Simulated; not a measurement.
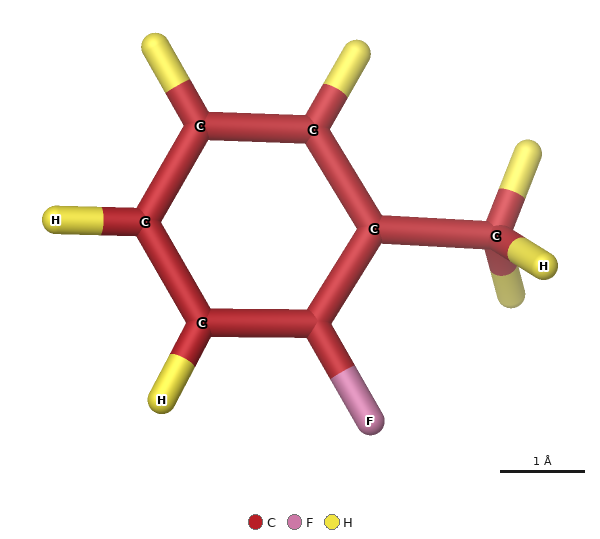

*The structure as given in the input (stick view, seen at a tilt).*

C₇H₇F: molecular dynamics (part 1 of 2)

System: C₇H₇F, SMILES Cc1ccccc1F.
Method: RKS revPBE-d3bjatm/def2-SVP.

The geometry comes from this level: PBE0-D4/def2-TZVP.

### The input
```yaml
crystal:
  periodic: [false, false, false]
  atoms:
    - {symbol: C, position_ang: [0.643901, -1.972663, 0.774484]}
    - {symbol: C, position_ang: [0.237995, -0.634497, 0.246559]}
    - {symbol: C, position_ang: [1.155044, 0.297703, -0.226194]}
    - {symbol: C, position_ang: [0.752381, 1.533546, -0.711088]}
    - {symbol: C, position_ang: [-0.593414, 1.863219, -0.731954]}
    - {symbol: C, position_ang: [-1.533921, 0.955632, -0.267570]}
    - {symbol: C, position_ang: [-1.098996, -0.263598, 0.207552]}
    - {symbol: F, position_ang: [-2.012467, -1.140101, 0.656523]}
    - {symbol: H, position_ang: [0.328217, -2.101074, 1.812883]}
    - {symbol: H, position_ang: [1.726471, -2.092444, 0.727197]}
    - {symbol: H, position_ang: [0.182485, -2.780929, 0.201639]}
    - {symbol: H, position_ang: [2.209422, 0.041995, -0.210973]}
    - {symbol: H, position_ang: [1.491600, 2.238336, -1.072512]}
    - {symbol: H, position_ang: [-0.916934, 2.826163, -1.108905]}
    - {symbol: H, position_ang: [-2.593884, 1.178014, -0.268339]}
basis:
  gaussian: {orbitals: def2-SVP}
hamiltonian: {xc: {name: revPBE}, dispersion: d3bjatm}
md: {timestep: 1 fs, n_steps: 30, ensemble: nvt_nose_hoover, temperature: 300, initial_velocities: maxwell_boltzmann, seed: 115}
```

Machine: 4 threads of Arm Neoverse V2, 23 GiB of memory available, shared host.

Launch command:
```bash
dft run in.yaml --threads 4 --pin off --events-out ev --progress --plain --max-ram 11315MiB
```

### The program's output
```
Functional definition: revPBE
  name "revPBE"
  cite "Zhang & Yang, Phys. Rev. Lett. 80, 890 (1998) doi:10.1103/PhysRevLett.80.890"
  cite "Perdew, Burke & Ernzerhof, Phys. Rev. Lett. 77, 3865 (1996) doi:10.1103/PhysRevLett.77.3865"
  parameter kappa = 1.245
  parameter beta = 0.06672455060314922
  exchange = pbe_x(kappa = kappa, mu = beta*pi^2/3)
  correlation = pbe_c(beta = beta)
1660 factors; their error is unknown
mean field evaluation 1: about -10067.4274 eV, gradient 6.7e1 eV
mean field evaluation 2: about -10054.9332 eV, gradient 9.6e1 eV
mean field evaluation 4: about -10079.6229 eV, gradient 8.8e0 eV
mean field evaluation 8: about -10079.8278 eV, gradient 1.9e-1 eV
mean field evaluation 16: about -10079.7290 eV, gradient 8.5e-4 eV
mean field -10079.72903634 eV, -370.4232097999 hartree, gradient 5.8e-5 eV, S^2 0.000000; 0 other end points of the search recorded, 0 dependent functions left out
the calculation of the forces begins
reference -10079.72907819 eV, -370.4232113377 hartree; 29, 29 occupied and 118, 118 virtual orbitals, 1660 factors
md step     0: t =     0.00 fs  T =   300.0 K  F+E_penalty+E_count = -10080.72924288 eV  E_kin = 0.504114 eV  conserved = -10080.22512889 eV  (32 SCF iters)
these checks for a lower state are left out or cut short: starts, cluster_reference, orbital_swaps, neighbouring_geometries, increment
1660 factors; their error is unknown
mean field -10079.67899734 eV, -370.4213709004 hartree, gradient 1.2e-5 eV, S^2 0.000000; 0 other end points of the search recorded, 0 dependent functions left out
the calculation of the forces begins
reference -10079.67903916 eV, -370.4213724372 hartree; 29, 29 occupied and 118, 118 virtual orbitals, 1660 factors
md step     1: t =     1.00 fs  T =   272.5 K  F+E_penalty+E_count = -10080.67944473 eV  E_kin = 0.457836 eV  conserved = -10080.22160966 eV  (32 SCF iters, 3 dispersion substeps)
[... from here on the SCF iterations and repeated set-up lines of each step are left out, up to the last step ...]
md step     2: t =     2.00 fs  T =   238.4 K  F+E_penalty+E_count = -10080.61972838 eV  E_kin = 0.400632 eV  conserved = -10080.21910644 eV  (32 SCF iters, 3 dispersion substeps)
md step     3: t =     3.00 fs  T =   217.4 K  F+E_penalty+E_count = -10080.58612035 eV  E_kin = 0.365266 eV  conserved = -10080.22088791 eV  (31 SCF iters, 3 dispersion substeps)
md step     4: t =     4.00 fs  T =   198.4 K  F+E_penalty+E_count = -10080.55586124 eV  E_kin = 0.333399 eV  conserved = -10080.22253610 eV  (31 SCF iters, 3 dispersion substeps)
md step     5: t =     5.00 fs  T =   168.9 K  F+E_penalty+E_count = -10080.50478369 eV  E_kin = 0.283804 eV  conserved = -10080.22110938 eV  (34 SCF iters, 3 dispersion substeps)
md step     6: t =     6.00 fs  T =   138.3 K  F+E_penalty+E_count = -10080.45107834 eV  E_kin = 0.232419 eV  conserved = -10080.21885875 eV  (34 SCF iters, 3 dispersion substeps)
md step     7: t =     7.00 fs  T =   124.9 K  F+E_penalty+E_count = -10080.42768241 eV  E_kin = 0.209942 eV  conserved = -10080.21802323 eV  (34 SCF iters, 3 dispersion substeps)
md step     8: t =     8.00 fs  T =   136.6 K  F+E_penalty+E_count = -10080.44807587 eV  E_kin = 0.229565 eV  conserved = -10080.21890272 eV  (34 SCF iters, 3 dispersion substeps)
md step     9: t =     9.00 fs  T =   165.3 K  F+E_penalty+E_count = -10080.49846912 eV  E_kin = 0.277807 eV  conserved = -10080.22120707 eV  (34 SCF iters, 3 dispersion substeps)
md step    10: t =    10.00 fs  T =   190.6 K  F+E_penalty+E_count = -10080.54315536 eV  E_kin = 0.320245 eV  conserved = -10080.22366323 eV  (34 SCF iters, 3 dispersion substeps)
md step    11: t =    11.00 fs  T =   193.3 K  F+E_penalty+E_count = -10080.54715368 eV  E_kin = 0.324756 eV  conserved = -10080.22339801 eV  (34 SCF iters, 3 dispersion substeps)
md step    12: t =    12.00 fs  T =   177.3 K  F+E_penalty+E_count = -10080.51674866 eV  E_kin = 0.297857 eV  conserved = -10080.22015382 eV  (34 SCF iters, 3 dispersion substeps)
md step    13: t =    13.00 fs  T =   167.2 K  F+E_penalty+E_count = -10080.49833862 eV  E_kin = 0.281032 eV  conserved = -10080.21883614 eV  (33 SCF iters, 3 dispersion substeps)
md step    14: t =    14.00 fs  T =   173.1 K  F+E_penalty+E_count = -10080.51039541 eV  E_kin = 0.290900 eV  conserved = -10080.22131467 eV  (34 SCF iters, 3 dispersion substeps)
md step    15: t =    15.00 fs  T =   177.2 K  F+E_penalty+E_count = -10080.51858657 eV  E_kin = 0.297809 eV  conserved = -10080.22291967 eV  (34 SCF iters, 3 dispersion substeps)
md step    16: t =    16.00 fs  T =   165.8 K  F+E_penalty+E_count = -10080.49766528 eV  E_kin = 0.278592 eV  conserved = -10080.22155644 eV  (34 SCF iters, 3 dispersion substeps)
md step    17: t =    17.00 fs  T =   147.7 K  F+E_penalty+E_count = -10080.46479871 eV  E_kin = 0.248235 eV  conserved = -10080.21938302 eV  (34 SCF iters, 3 dispersion substeps)
md step    18: t =    18.00 fs  T =   141.1 K  F+E_penalty+E_count = -10080.45221140 eV  E_kin = 0.237132 eV  conserved = -10080.21823302 eV  (34 SCF iters, 3 dispersion substeps)
md step    19: t =    19.00 fs  T =   156.4 K  F+E_penalty+E_count = -10080.47792489 eV  E_kin = 0.262742 eV  conserved = -10080.21870785 eV  (55 SCF iters, 3 dispersion substeps)
md step    20: t =    20.00 fs  T =   188.7 K  F+E_penalty+E_count = -10080.53406644 eV  E_kin = 0.317152 eV  conserved = -10080.22089853 eV  (34 SCF iters, 3 dispersion substeps)
md step    21: t =    21.00 fs  T =   219.2 K  F+E_penalty+E_count = -10080.58709018 eV  E_kin = 0.368300 eV  conserved = -10080.22334298 eV  (33 SCF iters, 3 dispersion substeps)
md step    22: t =    22.00 fs  T =   228.6 K  F+E_penalty+E_count = -10080.60210644 eV  E_kin = 0.384109 eV  conserved = -10080.22319692 eV  (33 SCF iters, 3 dispersion substeps)
md step    23: t =    23.00 fs  T =   219.5 K  F+E_penalty+E_count = -10080.58331595 eV  E_kin = 0.368878 eV  conserved = -10080.22030399 eV  (33 SCF iters, 3 dispersion substeps)
md step    24: t =    24.00 fs  T =   214.0 K  F+E_penalty+E_count = -10080.57231930 eV  E_kin = 0.359615 eV  conserved = -10080.21923596 eV  (32 SCF iters, 3 dispersion substeps)
md step    25: t =    25.00 fs  T =   219.9 K  F+E_penalty+E_count = -10080.58413545 eV  E_kin = 0.369512 eV  conserved = -10080.22184336 eV  (33 SCF iters, 3 dispersion substeps)
md step    26: t =    26.00 fs  T =   218.5 K  F+E_penalty+E_count = -10080.58277347 eV  E_kin = 0.367160 eV  conserved = -10080.22355080 eV  (33 SCF iters, 3 dispersion substeps)
md step    27: t =    27.00 fs  T =   195.3 K  F+E_penalty+E_count = -10080.54180051 eV  E_kin = 0.328248 eV  conserved = -10080.22218739 eV  (33 SCF iters, 3 dispersion substeps)
md step    28: t =    28.00 fs  T =   159.5 K  F+E_penalty+E_count = -10080.47864340 eV  E_kin = 0.268078 eV  conserved = -10080.21982038 eV  (32 SCF iters, 3 dispersion substeps)
md step    29: t =    29.00 fs  T =   131.0 K  F+E_penalty+E_count = -10080.42859575 eV  E_kin = 0.220063 eV  conserved = -10080.21831933 eV  (33 SCF iters, 3 dispersion substeps)
these checks for a lower state are left out or cut short: starts, cluster_reference, orbital_swaps, neighbouring_geometries, increment
1660 factors; their error is unknown
mean field evaluation 256: about -10079.4365 eV, gradient 4.0e-1 eV
mean field -10079.43688740 eV, -370.4124735244 hartree, gradient 1.3e-5 eV, S^2 0.000000; 0 other end points of the search recorded, 0 dependent functions left out
the calculation of the forces begins
reference -10079.43693049 eV, -370.4124751079 hartree; 29, 29 occupied and 118, 118 virtual orbitals, 1660 factors
1660 factors; their error is unknown
mean field evaluation 288: about -10079.4369 eV, gradient 2.4e-5 eV
mean field -10079.43688740 eV, -370.4124735244 hartree, gradient 1.3e-5 eV, S^2 0.000000; 1 other end points of the search recorded, 0 dependent functions left out
the calculation of the forces begins
reference -10079.43693049 eV, -370.4124751079 hartree; 29, 29 occupied and 118, 118 virtual orbitals, 1660 factors
md step    30: t =    30.00 fs  T =   123.2 K  F+E_penalty+E_count = -10080.41515505 eV  E_kin = 0.207028 eV  conserved = -10080.21840395 eV  (53 SCF iters, 3 dispersion substeps)
```

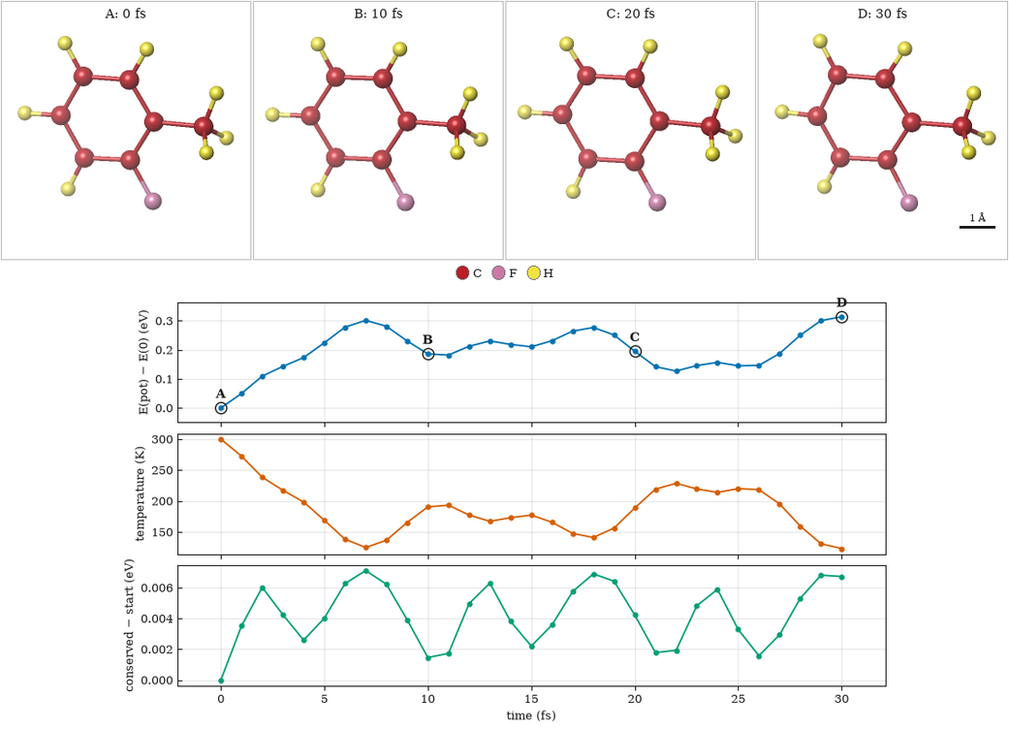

*Frames of the molecular dynamics (ball-and-stick, seen at a tilt) above the curves, on which the letters mark them.*

The trajectory kept here has 31 frames over 30 fs. The temperature starts at 300 K, ranges from 123 to 300 K and averages 182 K over the second half. The potential energy ends 0.314 eV above its first value. The conserved quantity stays within 0.0071 eV. After an unweighted best fit of the last frame on the first, the root-mean-square displacement is 0.10 Å, and H9 has moved furthest (0.19 Å).

```
Total energy: -10080.41519814 eV, -370.4484257809 hartree
Atom 0 at     0.686928    -2.022783     0.822218 Å, force    -1.472028    -0.699773    -0.190222 eV/Å
Atom 1 at     0.220890    -0.671986     0.223615 Å, force     1.290203     0.525935    -0.020239 eV/Å
Atom 2 at     1.158115     0.327367    -0.277478 Å, force    -0.625835    -1.298576     0.686534 eV/Å
Atom 3 at     0.790246     1.611202    -0.694046 Å, force    -0.556949    -1.397026     0.338384 eV/Å
Atom 4 at    -0.596178     1.869436    -0.691867 Å, force     1.231162     2.219807    -1.409391 eV/Å
Atom 5 at    -1.538156     0.973864    -0.290003 Å, force    -1.213533    -1.045525    -0.150293 eV/Å
Atom 6 at    -1.116389    -0.285424     0.150663 Å, force    -0.693782    -0.810083     1.355916 eV/Å
Atom 7 at    -2.050724    -1.138662     0.695162 Å, force     0.233856     0.276285    -0.528505 eV/Å
Atom 8 at     0.417585    -2.240487     1.915139 Å, force    -0.197535     0.669151    -0.973135 eV/Å
Atom 9 at     1.773224    -2.094017     0.826238 Å, force     0.639952    -0.047847    -0.377237 eV/Å
Atom 10 at     0.231985    -2.922152     0.237777 Å, force     0.683101     1.172828     0.638728 eV/Å
Atom 11 at     2.184824    -0.007911    -0.326048 Å, force     0.824801    -0.000526     0.073485 eV/Å
Atom 12 at     1.546026     2.296337    -1.074187 Å, force     0.067397     0.358946    -0.098566 eV/Å
Atom 13 at    -0.904174     2.807343    -1.183300 Å, force    -0.240065     0.119548     0.290768 eV/Å
Atom 14 at    -2.607051     1.177700    -0.462751 Å, force     0.029255    -0.043144     0.363772 eV/Å
Dipole moment:     0.210356     0.078864    -0.100327 e Å
```

### Trajectory as extended XYZ (Å, eV, eV/Å), 14 of the 31 frames kept, from step=0 to step=30
```
15
Properties=species:S:1:pos:R:3:forces:R:3 step=0 time_fs=0.0 energy=-10080.72924 temperature=300.0
C     0.6439   -1.9727    0.7745   -0.0023   0.1208  -0.0511
C     0.2380   -0.6345    0.2466    0.3296  -0.4623   0.1657
C     1.1550    0.2977   -0.2262    0.4603  -0.0528  -0.0180
C     0.7524    1.5335   -0.7111    0.3283   0.2913  -0.1514
C    -0.5934    1.8632   -0.7320   -0.1632   0.4114  -0.1588
C    -1.5339    0.9556   -0.2676   -0.3754   0.2721  -0.0816
C    -1.0990   -0.2636    0.2076   -0.4282  -0.3595   0.1890
F    -2.0125   -1.1401    0.6565   -0.5070  -0.5006   0.2552
H     0.3282   -2.1011    1.8129   -0.1682  -0.0890   0.5332
H     1.7265   -2.0924    0.7272    0.5440  -0.0963  -0.0084
H     0.1825   -2.7809    0.2016   -0.2413  -0.4310  -0.2768
H     2.2094    0.0420   -0.2110    0.5638  -0.1344   0.0072
H     1.4916    2.2383   -1.0725    0.4068   0.3879  -0.1989
H    -0.9169    2.8262   -1.1089   -0.1789   0.5377  -0.2107
H    -2.5939    1.1780   -0.2683   -0.5684   0.1049   0.0056
15
Properties=species:S:1:pos:R:3:forces:R:3 step=2 time_fs=2.0 energy=-10080.61973 temperature=238.4
C     0.6477   -1.9705    0.7666    1.5824   0.5204   0.5982
C     0.2407   -0.6444    0.2509    0.4177   0.2079  -0.2232
C     1.1603    0.2933   -0.2323    0.7433  -0.4806   0.2564
C     0.7436    1.5263   -0.7074    0.7154   0.6046  -0.2858
C    -0.6111    1.8685   -0.7315    1.2689   0.6049  -0.3004
C    -1.5302    0.9639   -0.2874   -0.7079  -0.5285   0.5233
C    -1.0882   -0.2520    0.2093   -1.0332  -0.9961   0.2528
F    -2.0191   -1.1450    0.6606   -0.0107   0.1071   0.0067
H     0.3418   -2.0918    1.7937   -0.3999  -0.0876   1.0946
H     1.7627   -2.1039    0.7760   -0.4986   0.0549  -0.2604
H     0.1808   -2.7668    0.2431   -0.6290  -1.3198  -0.9954
H     2.2317    0.0172   -0.1799   -0.1570   0.1958  -0.1545
H     1.5189    2.2237   -1.0412   -0.0097   0.2753  -0.1302
H    -0.9042    2.8510   -1.0544   -0.3319   0.7740  -0.3760
H    -2.5758    1.2052   -0.2518   -0.9497   0.0677  -0.0061
```

The run behind this (15 atoms in its input) took 59 s on 4 threads of Arm Neoverse V2. The machine was shared, and the program was a development build.
